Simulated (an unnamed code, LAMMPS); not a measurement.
**A ladder of settings on Zn2+ PF6- in dimethyl carbonate and dimethyl sulfoxide at 300 K (135 atoms)**

Aim: see how far forces, energy, pressure and gap of Zn2+ PF6- in dimethyl carbonate and dimethyl sulfoxide at 300 K (135 atoms) move when the settings change, and what each change costs. A setting counts as converged where the r.m.s. difference of forces stays under 1 % of the r.m.s. force.

Method: Kohn-Sham DFT, PBE+D3(BJ), PAW (set soft_2), plane waves, in the unnamed code.

## (1) The starting structure

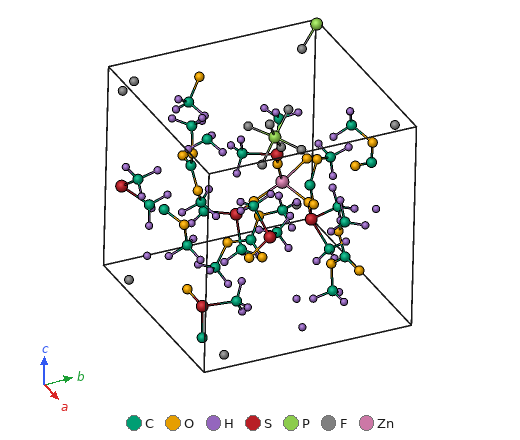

The cell as given, slightly off an axis (carbon teal, oxygen orange, hydrogen purple, sulfur red, phosphorus green, fluorine grey, zinc pink). Bonds to atoms that aren't drawn are left out. Some periodic images of atoms are drawn too.

The cell holds 135 atoms: 27 C, 21 O, 66 H, 6 S, 2 P, 12 F and 1 Zn. Its edges and angles: a = 11.755 Å, b = 11.755 Å, c = 11.755 Å, α = 90.0°, β = 90.0°, γ = 90.0°. 5 dimethyl carbonate, 6 dimethyl sulfoxide, 1 Zn2+, 2 PF6- placed at random, at 1.3 g/cm³; overlaps pushed apart, then 10 ps at 550 K with stiff harmonic cages for PF6 and BF4 with UFF radii; divalent ions of Li, Roberts, Chakravorty and Merz (J. Chem. Theory Comput. 9, 2733 (2013)); MMFF94 bonds, angles, torsions, charges and radii (Halgren, J. Comput. Chem. 17, 490 (1996)) in harmonic and 12-6 forms; charges of ions scaled by 0.8. Snapshot after 30 ps at 300 K and fixed volume.

Limits known from the start: The network of contacts between molecules at the start is that of the classical potential that made the cell, and needn't be the one that DFT or experiment would give. The density was typed from a rule of thumb and may lie off the real one at this temperature. Only the Γ point is sampled in the main run, in a cell whose shortest periodic width is 12 Å.

## (2) The classical run that made the cell

A classical potential supplies the starting structure, since it reaches far longer times than DFT.

This step: classical MD, stiff harmonic cages for PF6 and BF4 with UFF radii; divalent ions of Li, Roberts, Chakravorty and Merz (J. Chem. Theory Comput. 9, 2733 (2013)); MMFF94 bonds, angles, torsions, charges and radii (Halgren, J. Comput. Chem. 17, 490 (1996)) in harmonic and 12-6 forms; charges of ions scaled by 0.8 (LAMMPS 22 Jul 2025 - Update 4).

The input, in.lmp:

```
# Zn2+ PF6- in dimethyl carbonate and dimethyl sulfoxide
units real
atom_style full
boundary p p p
bond_style harmonic
angle_style harmonic
dihedral_style opls
improper_style harmonic
special_bonds lj 0 0 0.5 coul 0 0 0.75
read_data data.lmp
neigh_modify delay 0 every 1 check yes one 4000
comm_modify cutoff 12.0
timestep 0.5
thermo_style custom step time temp pe press density
thermo_modify norm yes
# push overlapping molecules apart
pair_style soft 2.6
pair_coeff * * 0.0
variable a equal ramp(1,60)
fix ad all adapt 1 pair soft a * * v_a
velocity all create 550 484314 mom yes dist gaussian
fix lim all nve/limit 0.03
fix lan all langevin 550 550 50 484315 zero yes
thermo 1000
run 3000 post no
unfix ad
pair_style lj/cut/coul/long 9.0
pair_modify mix arithmetic tail yes
pair_coeff 1 1 0.0678 3.3680   # C
pair_coeff 2 2 0.0763 3.0430   # O
pair_coeff 3 3 0.0678 3.4070   # C
pair_coeff 4 4 0.0763 2.9870   # O
pair_coeff 5 5 0.0216 2.5400   # H
pair_coeff 6 6 0.2681 3.6400   # S
# [... 21 lines left out ...]
compute msd all msd com yes
thermo 7500
fix md all nvt temp 300 300 100
run 30000 post no
print "== T300: mean square displacement over the hold $(c_msd[4]:%.2f) A^2"
unfix md
uncompute msd
write_dump all custom T300.dump id type xs ys zs modify sort id
```

Command:

```sh
$ lmp -in in.lmp -log none -nocite
```

Numbers of over 12 decimals in the logs are rounded to 6 here.

The log of the run:

```text
LAMMPS (22 Jul 2025 - Update 4)
Reading data file ...
  orthogonal box = (0 0 0) to (11.7547 11.7547 11.7547)
  135 atoms
  orthogonal box = (0 0 0) to (11.7547 11.7547 11.7547)
  145 bonds
  175 angles
  122 dihedrals
  5 impropers
WARNING: Bond/angle/dihedral extent > half of periodic box length
   Step          Time           Temp          PotEng         Press         Density
         0   0              550            0.29835919     7064.4548      1.3030013
      1000   500            529.71692      1.8567408      16008.674      1.3030013
      2000   1000           522.47717      1.4399824      24070.073      1.3030013
      3000   1500           462.92967      1.5061994      19177.066      1.3030013
WARNING: Bond/angle/dihedral extent > half of periodic box length
PPPM initialization ...
  G vector (1/distance) = 0.28177634
  grid = 6 6 6
[... 31 lines left out ...]
WARNING: Bond/angle/dihedral extent > half of periodic box length
   Step          Time           Temp          PotEng         Press         Density
[... 4 lines left out ...]
WARNING: Bond/angle/dihedral extent > half of periodic box length
WARNING: Bond/angle/dihedral extent > half of periodic box length
   Step          Time           Temp          PotEng         Press         Density
[... 2 lines left out ...]
     30000   29000          318.2807      -4.4044986      5051.1916      1.3030013
     37500   36500          280.88669     -4.4135162      771.21422      1.3030013
     45000   44000          336.28567     -4.5563603      4480.6758      1.3030013
     47000   46000          317.31551     -4.4119507      11491.669      1.3030013
WARNING: Bond/angle/dihedral extent > half of periodic box length
== T300: mean square displacement over the hold 6.88 A^2
```

The input also reads data.lmp (atoms, bonds and types; not printed here).

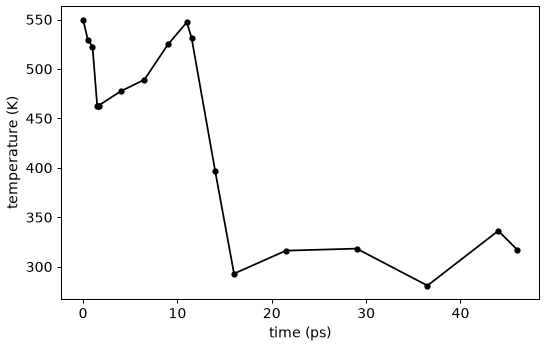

Temperature against time.

## (3) Plane-wave single point

This run is the reference for what follows, at a cutoff of 420 eV.

The input, input.yaml:

```yaml
crystal:
  lattice:
    - [11.7547, 0.0, 0.0]
    - [0.0, 11.7547, 0.0]
    - [0.0, 0.0, 11.7547]
  atoms:
    - { symbol: C, position: [0.41332, 0.33491, 0.13318] }
    - { symbol: O, position: [0.37687, 0.41001, 0.22101] }
    - { symbol: C, position: [0.45737, 0.48231, 0.26048] }
    - { symbol: O, position: [0.55131, 0.4925, 0.22117] }
    - { symbol: O, position: [0.41682, 0.53954, 0.34612] }
    - { symbol: C, position: [0.48987, 0.61645, 0.39584] }
    - { symbol: H, position: [0.47662, 0.2779, 0.16524] }
    - { symbol: H, position: [0.44885, 0.38157, 0.05799] }
    - { symbol: H, position: [0.33263, 0.29162, 0.11372] }
    - { symbol: H, position: [0.45495, 0.70207, 0.39652] }
    - { symbol: H, position: [0.49913, 0.59179, 0.47899] }
    - { symbol: H, position: [0.57199, 0.62247, 0.35038] }
    - { symbol: C, position: [0.84379, 0.66436, 0.84255] }
    - { symbol: O, position: [0.90513, 0.5696, 0.8875] }
    - { symbol: C, position: [0.96487, 0.50811, 0.80413] }
    - { symbol: O, position: [0.96954, 0.52646, 0.70499] }
    - { symbol: O, position: [0.02709, 0.42825, 0.86196] }
    - { symbol: C, position: [0.08283, 0.35166, 0.78273] }
    - { symbol: H, position: [0.8521, 0.67479, 0.74985] }
    - { symbol: H, position: [0.86914, 0.7392, 0.88829] }
    - { symbol: H, position: [0.75135, 0.65147, 0.86309] }
    - { symbol: H, position: [0.11975, 0.28241, 0.83352] }
    - { symbol: H, position: [0.02344, 0.32047, 0.72168] }
    - { symbol: H, position: [0.1553, 0.39448, 0.74304] }
    - { symbol: C, position: [0.51859, 0.92585, 0.76608] }
    - { symbol: O, position: [0.59953, 0.98989, 0.7063] }
    - { symbol: C, position: [0.57672, 0.9983, 0.59231] }
    - { symbol: O, position: [0.49397, 0.9616, 0.53917] }
    - { symbol: O, position: [0.66914, 0.05123, 0.5529] }
    - { symbol: C, position: [0.65533, 0.0758, 0.43665] }
    - { symbol: H, position: [0.43358, 0.96016, 0.78024] }
    - { symbol: H, position: [0.54222, 0.90547, 0.85351] }
    [... 97 atom lines left out ...]
    - { symbol: F, position: [0.01965, 0.0614, 0.87413] }
    - { symbol: F, position: [0.98836, 0.101, 0.05839] }
    - { symbol: F, position: [0.90299, 0.944, 0.96987] }
    - { symbol: F, position: [0.02979, 0.91374, 0.10488] }
    - { symbol: F, position: [0.09217, 0.88974, 0.92782] }
    - { symbol: Zn, position: [0.07551, 0.81924, 0.26634] }
kpoints:
  mp_grid: { grid: [1, 1, 1] }
hamiltonian:
  xc: pbe
  dispersion: d3bj
scf:
  occupations: { method: fermi_dirac, width: 0.025 }
output:
  forces: true
  stress: true
  populations: intrinsic
  dos:
    method: { smearing: { sigma: 0.08 } }
    de: 0.1
    projected: { site_lists: { C: [C], F: [F], H: [H], O: [O], P: [P] } }
  eigenvalues: true
  write_density: true
  write_potential: true
  volumetric_format: npy
  elf: true
```

Command:

```sh
$ dft run input.yaml --threads 8 --pin off --max-ram 15872MiB --backend cpu --events-out ev --progress --plain --runs-dir out
```

The log of the run:

```text
Engine: dft, x86_64-unknown-linux-gnu
Pseudopotentials: kind: paw
Pseudopotential: C, paw, valence charge 4, recommended cutoff 420 eV (normal), C.paw
Pseudopotential: O, paw, valence charge 6, recommended cutoff 420 eV (normal), O.paw
Pseudopotential: H, paw, valence charge 1, recommended cutoff 420 eV (normal), H.paw
Pseudopotential: S, paw, valence charge 6, recommended cutoff 420 eV (normal), S.paw
Pseudopotential: P, paw, valence charge 5, recommended cutoff 420 eV (normal), P.paw
Pseudopotential: F, paw, valence charge 7, recommended cutoff 420 eV (normal), F.paw
Pseudopotential: Zn, paw, valence charge 12, recommended cutoff 420 eV (normal), Zn.paw
Functional definition: PBE
  parameter kappa = 0.804
  parameter beta = 0.066725
  exchange = pbe_x(kappa = kappa, mu = beta*pi^2/3)
  correlation = pbe_c(beta = beta)
Crystal: 135 atoms, lattice volume = 1624.182 Å³
Basis set: ecut = 420 eV, 31559 PW (Γ), exchange–correlation on 160×160×160 points (8 copies of the dense FFT grid, shifted against one another)
Bands: 356, of which v1, the nominal top of the filled ones, is band 221 counted from 1 (220 counted from 0)
Symmetry: 1 space group operations
Space group: P1 (ITA 1), of the structure as read, at distance tolerance 1.2e-4 Å
k-points: 1
Non-local potential: C, projectors of the file, l = 0: 2, l = 1: 2, l = 2: 1
Non-local potential: O, projectors of the file, l = 0: 2, l = 1: 2, l = 2: 1
Non-local potential: H, projectors of the file, l = 0: 2, l = 1: 1
Non-local potential: S, projectors of the file, l = 0: 2, l = 1: 2, l = 2: 2
Non-local potential: P, projectors of the file, l = 0: 2, l = 1: 2, l = 2: 2
Non-local potential: F, projectors of the file, l = 0: 2, l = 1: 2, l = 2: 1
Non-local potential: Zn, projectors of the file, l = 0: 2, l = 1: 2, l = 2: 3, l = 3: 1
PAW form: soft (Blöchl's): semilocal exchange-correlation on the pseudo side does not see the compensation charge
PAW one-centre angular grid: C, 110 points (default); XC on 64 Gauss nodes
PAW one-centre angular grid: O, 110 points (default); XC on 64 Gauss nodes
PAW one-centre angular grid: H, 110 points (default); XC on 64 Gauss nodes
PAW one-centre angular grid: S, 110 points (default); XC on 64 Gauss nodes
PAW one-centre angular grid: P, 110 points (default); XC on 64 Gauss nodes
PAW one-centre angular grid: F, 110 points (default); XC on 64 Gauss nodes
PAW one-centre angular grid: Zn, 590 points (default); XC on 64 Gauss nodes
Initial density: superposition of atomic densities (neutral atoms: chi_scale 0, normalization atom), corrected by the library's trained network
Initial wavefunctions: pseudopotential atomic-orbital guess
Functional: x = pbe(κ = 0.804, μ = 0.219515), c = pbe(β = 0.066725)
SCF iter   1: F=—  HF=-39685.622128 eV  |F-HF|=—  |Δ(HF+E_count)|=         —  Δρ=5.74e-3  dr2=7.45e-1  ethr=1.77e-3  ⟨swp⟩=7.0  Hψ=1858  notcnv=0  defer=48
preconditioner: auto → Resta (q_TF=auto, 2.196 Å⁻¹)  ε∞=2.5  [insulator: Δε(μ)=4.432 eV  Ē_g=15.354 eV  σ=0.025 eV  W_gap=1.00  n_scr=256 (ndim 8)  ℏωp=18.8 eV  f_vac=0.290  D(μ)=0.00/eV (n_scr^D=0)  ε∞_Penn≈2.5]
SCF iter   2: F=—  HF=-39685.466306 eV  |F-HF|=—  |Δ(HF+E_count)|=   1.56e-1  Δρ=3.18e-3  dr2=1.66e-1  ethr=1.69e-4  ⟨swp⟩=3.0  Hψ=614  notcnv=0  defer=130
SCF iter   3: F=—  HF=-39685.445338 eV  |F-HF|=—  |Δ(HF+E_count)|=   2.10e-2  Δρ=1.39e-3  dr2=5.76e-2  ethr=3.75e-5  ⟨swp⟩=2.0  Hψ=429  notcnv=0  defer=130
SCF iter   4: F=—  HF=-39685.435079 eV  |F-HF|=—  |Δ(HF+E_count)|=   1.03e-2  Δρ=4.86e-4  dr2=6.17e-3  ethr=1.30e-5  ⟨swp⟩=3.0  Hψ=422  notcnv=0  defer=130
SCF iter   5: F=—  HF=-39685.433816 eV  |F-HF|=—  |Δ(HF+E_count)|=   1.26e-3  Δρ=2.52e-4  dr2=1.14e-3  ethr=1.40e-6  ⟨swp⟩=2.0  Hψ=604  notcnv=0  defer=130
SCF iter   6: F=—  HF=-39685.433655 eV  |F-HF|=—  |Δ(HF+E_count)|=   1.60e-4  Δρ=1.30e-4  dr2=2.58e-4  ethr=2.57e-7  ⟨swp⟩=2.0  Hψ=447  notcnv=0  defer=130
SCF iter   7: F=—  HF=-39685.433611 eV  |F-HF|=—  |Δ(HF+E_count)|=   4.41e-5  Δρ=4.67e-5  dr2=3.41e-5  ethr=5.84e-8  ⟨swp⟩=3.0  Hψ=436  notcnv=0  defer=130
SCF iter   8: F=—  HF=-39685.434011 eV  |F-HF|=—  |Δ(HF+E_count)|=   4.00e-4  Δρ=2.06e-5  dr2=6.18e-6  ethr=7.72e-9  ⟨swp⟩=3.0  Hψ=458  notcnv=0  defer=130
SCF iter   9: F=—  HF=-39685.434011 eV  |F-HF|=—  |Δ(HF+E_count)|=   3.87e-7  Δρ=6.69e-6  dr2=7.50e-7  ethr=1.40e-9  ⟨swp⟩=3.0  Hψ=448  notcnv=0  defer=130
SCF iter  10: F=—  HF=-39685.434011 eV  |F-HF|=—  |Δ(HF+E_count)|=   8.31e-8  Δρ=3.15e-6  dr2=1.63e-7  ethr=1.70e-10  ⟨swp⟩=3.0  Hψ=450  notcnv=0  defer=130
SCF iter  11: F=-39685.434011 eV  HF=-39685.434011 eV  |F-HF|=1.75e-8  |Δ(HF+E_count)|=   9.59e-9  Δρ=1.34e-6  dr2=2.80e-8  ethr=2.26e-11  ⟨swp⟩=24.0  Hψ=3638  notcnv=0
SCF 1 converged in 11 iterations: F = -39685.434011 eV  dr2 = 2.80e-8
  greatest PAW one-centre occupation: 0.990 electrons in one spin orbital (limit 2), on the Zn atom at site 134 (counted from 0), in its partial waves of l = 2
WARN: The input density's exchange-correlation potential varies sharply where the density is thin. Do not read a vacuum level from v_tot or v_xc, or from such a field of the output density. On a cell that repeats whose density bears no net charge and no dipole along the vacuum's axis use v_es (v_loc + v_h of the components); [...]
SCF converged after 11 iterations
Free energy (F): -39685.434011 eV
Harris-Foulkes:  -39685.434011 eV  (|F-HF|=1.75e-8)
Internal energy: -39685.434011 eV  (E = F + TS)
E sigma→0 (E₀):  -39685.434011 eV
Fermi energy:    1.830314 eV
--- Per-component energies (eV) ---
  E_band       = -3760.970222
  E_kinetic    = 10523.159329
  E_local      = -44634.259136  (includes V_loc(G=0)·N_el)
  E_nonlocal   = 3594.174757
  E_hartree    = 17633.167232
  E_xc         = -5236.745423
  E_vxc        = -6268.200053  (∫ρ·V_xc dr)
  E_paw        = -15033.518455  (= ΣΔE_a)
  E_vpaw       = -2242.168432  (= ΣTr[D̂ρ^β])
  E_aug_tail   = -0.014095  (compensation charges beyond the density's cutoff)
  E_ewald      = -6524.394381
  E_disp       = -7.003838  (pairwise vdW)
  E_smearing   = -0.000000  (= −TS)
  E_closure    = 0.000000  (closes the sum)
  Σ components = -39685.434011   (vs F -39685.434011, Δ=0.00e0)
--- Forces (eV/Å), atoms counted from 1 ---
  atom   1  C     -0.55330138     0.53779175    -0.98710589
  atom   2  O     -0.10109269     0.75742268     0.88018463
  atom   3  C     -0.13727754    -0.96352182    -1.39829606
  atom   4  O      1.09828893    -0.17924449    -0.66281388
  atom   5  O     -2.18367252    -0.35977702     0.25196413
  atom   6  C      1.40488181     2.18609550    -1.23599493
  atom   7  H      0.55765771    -0.77657866     0.20583456
  atom   8  H     -0.39654587    -0.22636723     0.53360840
  atom   9  H      0.39713236    -0.24231465    -0.36933072
  atom  10  H     -0.48907779     0.20657411    -0.12373434
  atom  11  H      0.58228866    -0.62914123     2.67567673
  atom  12  H     -0.32716969    -0.19533464     0.22907037
  atom  13  C     -1.84002121    -0.09243105     0.17225572
  atom  14  O      1.09355833    -1.14994281    -1.55759332
[...]
atom 134  F     -0.16182697    -1.87479874    -0.70916209
  atom 135  Zn    -0.74701578     0.45980057    -0.42895299
  max |Σ_I F_I| component: 1.30e-4 eV/Å
--- Stress (GPa, compression-positive) ---
        2.771955      -0.146594       0.307699
       -0.146594       3.349871       0.131976
        0.307698       0.131975       3.496983
  P = ⅓ Tr σ = 3.2063 GPa (32.063 kbar)
--- Band table (eV) ---
  k-point 0: bands = ["-26.2459", "-26.0689", "-24.4975", "-24.4424", [... 340 levels ...], "10.5262", "10.6077", "10.6515", "10.6610", "10.6854", "10.7343", "10.7839", "10.8456", "10.8901", "10.9451", "10.9821", "11.0062"]
--- intrinsic populations: 135 sites ---
  site symbol       q [e]
     0      C      4.3254
     1      O      6.3505
     2      C      3.3506
[...]
134     Zn     10.4201
  spilling = 0.000000 (of n_electrons = 442.000000)
```

Elapsed: 10 s, on 8 threads of Intel Xeon at 2.60GHz (Ice Lake), shared host; peak memory 2.2 GiB; 71 s of CPU time.

The program notes that the exchange-correlation potential is rough where the density is thin.

Numbers from this run:

```
free energy                                      : -39685.4340 eV
free energy per atom                             : -293.9662 eV/atom
SCF cycles                                       : 11
pressure                                         : 3.206 GPa
r.m.s. force component                           : 0.9301 eV/Å
longest force                                    : 5.189 eV/Å
Fermi energy                                     : 1.83 eV
gap (highest filled to lowest empty level) : 3.941 eV
```

The r.m.s. force component of 0.93 eV/Å and the pressure of 3.2 GPa set the scale for the differences below.

## (4) Cutoff 300 eV

The basis is cut, and this run measures the price in accuracy. It goes from 420 to 300 eV.

input.yaml, as its differences from that of step 3:

```diff
@@ -17,3 +17,3 @@
   stress: true
-  populations: intrinsic
+  populations: true
   dos:
@@ -23,5 +23,3 @@
   eigenvalues: true
-  write_density: true
-  write_potential: true
-  volumetric_format: npy
-  elf: true
+basis:
+  ecutwfc: "300 eV"
```

The log of the run:

```text
Warning: basis.ecutwfc = 300 eV is below the records' recommended 420 eV, and the density's cutoff is lower with it unless basis.ecutrho_ratio is high enough to keep the records' density cutoff: compare with a run at a higher cutoff
[...]
Crystal: 135 atoms, lattice volume = 1624.182 Å³
Basis set: ecut = 300 eV, 19213 PW (Γ), exchange–correlation on 144×144×144 points (8 copies of the dense FFT grid, shifted against one another)
Bands: 356, of which v1, the nominal top of the filled ones, is band 221 counted from 1 (220 counted from 0)
Symmetry: 1 space group operations
[...]
k-points: 1
[...]
SCF iter   1: F=—  HF=-39662.474541 eV  |F-HF|=—  |Δ(HF+E_count)|=         —  Δρ=1.51e-2  dr2=1.32e0  ethr=1.77e-3  ⟨swp⟩=7.0  Hψ=1855  notcnv=0  defer=90
[...]
SCF iter  11: F=-39662.279287 eV  HF=-39662.279287 eV  |F-HF|=1.90e-8  |Δ(HF+E_count)|=   1.57e-8  Δρ=1.38e-6  dr2=3.35e-8  ethr=2.26e-11  ⟨swp⟩=19.0  Hψ=2798  notcnv=0
SCF 1 converged in 11 iterations: F = -39662.279287 eV  dr2 = 3.35e-8
[...]
SCF converged after 11 iterations
Free energy (F): -39662.279287 eV
[...]
Internal energy: -39662.279287 eV  (E = F + TS)
E sigma→0 (E₀):  -39662.279287 eV
Fermi energy:    1.837081 eV
[...]
--- Forces (eV/Å), atoms counted from 1 ---
  atom   1  C     -0.49641393     0.44093928    -1.06635981
  atom   2  O     -0.43273702     0.69453309     0.95166809
  atom   3  C      0.04465652    -0.94313941    -1.46975903
  atom   4  O      1.30615868    -0.14777054    -0.74233024
  atom   5  O     -2.49297118    -0.39080827     0.37750483
  atom   6  C      1.50965371     2.28031438    -1.11289157
  atom   7  H      0.63428121    -0.84486142     0.24070953
  atom   8  H     -0.34607576    -0.16415544     0.42743659
  atom   9  H      0.29325873    -0.29044629    -0.38728480
  atom  10  H     -0.52953033     0.30624315    -0.12265853
  atom  11  H      0.57990018    -0.64936765     2.72534198
  atom  12  H     -0.22228505    -0.18271079     0.17225083
  atom  13  C     -1.86327599    -0.00865146     0.11864128
  atom  14  O      1.07625224    -1.17940908    -1.23740241
[...]
atom 134  F     -0.06356525    -1.98690563    -0.77514748
  atom 135  Zn    -0.86698557     0.45630813    -0.40877231
  max |Σ_I F_I| component: 1.00e-4 eV/Å
--- Stress (GPa, compression-positive) ---
        3.491644      -0.172709       0.292672
       -0.172709       3.884775       0.177144
        0.292672       0.177143       4.167968
  P = ⅓ Tr σ = 3.8481 GPa (38.481 kbar)
--- Band table (eV) ---
[...]
--- Löwdin populations: 135 sites ---
  site symbol       q [e]
     0      C      4.2392
     1      O      6.2984
     2      C      3.2884
[...]
134     Zn     10.3947
  spilling = 0.014262 (of n_electrons = 442.000000)
```

Elapsed: 7.3 s, on 8 threads; peak memory 1.5 GiB.

The program notes that the cutoff lies under the one recommended for these potentials.

Forces differ from the reference by 89 meV/Å r.m.s., 9.6 % of their size, far over a tolerance of 1 %; the energy by +172 meV/atom, the pressure by +0.64 GPa and the gap by +0.0051 eV. The setting is coarser than the default on purpose.

(Continued in part 2 of 3.)

[Logs are printed without paths, hosts, clocks, repeated set-up lines and the standing remarks that a program may print on its own settings, such as how far it seeks lower states.]

[Hosts, paths, dates, database ids (printed as entryN), source tags and the programs' standing remarks are cut or masked in the printed files.]

[The MMFF94 radii named for the starting cell were scaled by 0.96; in molecules described by MMFF94, hydrogen bound to N, O or S took a small fixed 12-6 site in their place.]
